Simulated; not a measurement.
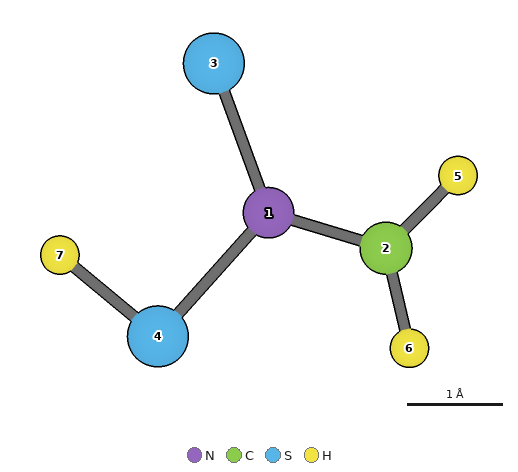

**Figure 1.** The input geometry (ball-and-stick view, seen on its broad side; atoms are numbered from 1 in the order of the input). Bond lengths as drawn: C–H 1.08 Å, C–N 1.29 Å, H–S 1.34 Å and N–S 1.67 to 1.75 Å.

Run report: CH3NS2, single-point calculation

CH3NS2, computed with RKS PBE0-D4/def2-TZVPP.

The geometry comes from this level: PBE0-D4/def2-TZVP.

## The program's output
```
Functional definition: PBE0
  name "PBE0"
  cite "Adamo & Barone, J. Chem. Phys. 110, 6158 (1999) doi:10.1063/1.478522"
  cite "Perdew, Burke & Ernzerhof, Phys. Rev. Lett. 77, 3865 (1996) doi:10.1103/PhysRevLett.77.3865"
  parent pbe
  parameter a = 0.25
  parameter kappa = 0.804
  parameter beta = 0.06672455060314922
  exchange = (1 - a)*pbe_x(kappa = kappa, mu = beta*pi^2/3) + a*exact_x
  correlation = pbe_c(beta = beta)
1142 factors; their error is unknown
mean field evaluation 1: about -24231.3256 eV, gradient 4.3e1 eV
mean field evaluation 2: about -24225.7234 eV, gradient 6.1e1 eV
mean field evaluation 4: about -24235.5783 eV, gradient 5.4e0 eV
mean field evaluation 8: about -24235.6565 eV, gradient 2.3e-1 eV
mean field evaluation 16: about -24235.6801 eV, gradient 1.6e-4 eV
mean field -24235.68008985 eV, -890.6448157682 hartree, gradient 2.8e-5 eV, S^2 0.000000; 0 other end points of the search recorded, 0 dependent functions left out
reference -24235.68011351 eV, -890.6448166376 hartree; 24, 24 occupied and 164, 164 virtual orbitals, 1142 factors
Total energy: -24235.83175853 eV, -890.6503894891 hartree
```

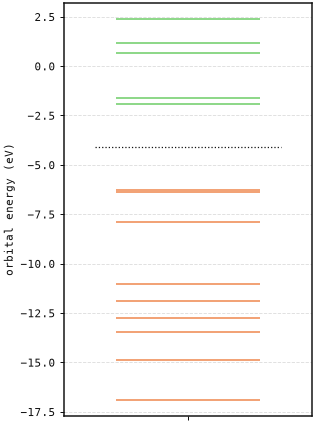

**Figure 2.** Orbital energies near the frontier; the dotted line parts filled from empty levels, and levels within 0.02 eV of each other stand side by side. Highest filled −6.28 eV, lowest empty −1.93 eV, 4.35 eV apart.

This output came from the following input.

## Input
```yaml
crystal:
  periodic: [false, false, false]
  atoms:
    - {symbol: N, position_ang: [0.165626, -0.165689, 0.121905]}
    - {symbol: C, position_ang: [-0.820643, 0.535365, 0.575933]}
    - {symbol: S, position_ang: [1.124854, -1.228178, 0.991222]}
    - {symbol: S, position_ang: [0.506880, 0.051178, -1.582827]}
    - {symbol: H, position_ang: [-1.065212, 0.446096, 1.623962]}
    - {symbol: H, position_ang: [-1.372444, 1.185240, -0.090678]}
    - {symbol: H, position_ang: [1.483449, -0.868581, -1.549615]}
basis:
  gaussian: {orbitals: def2-TZVPP}
hamiltonian: {xc: pbe0, dispersion: d4}
output: {orbitals: {seedname: orbitals}}
```

Run as:
```bash
dft run in.yaml --threads 2 --pin off --events-out ev --progress --plain --max-ram 4352MiB
```

## Summary

```tsv
quantity	value
outcome	converged
total energy	−24235.8318 eV
mean-field energy	−24235.6801 eV
dispersion energy	−0.1516 eV
SCF solution under orbital rotations	stable
HOMO	−6.28 eV
LUMO	−1.93 eV
hardware	2 threads of AMD EPYC, 23 GiB of memory available, shared host
wall time	2.5 s (CPU time 4.8 s)
peak memory	0.4 GiB
```
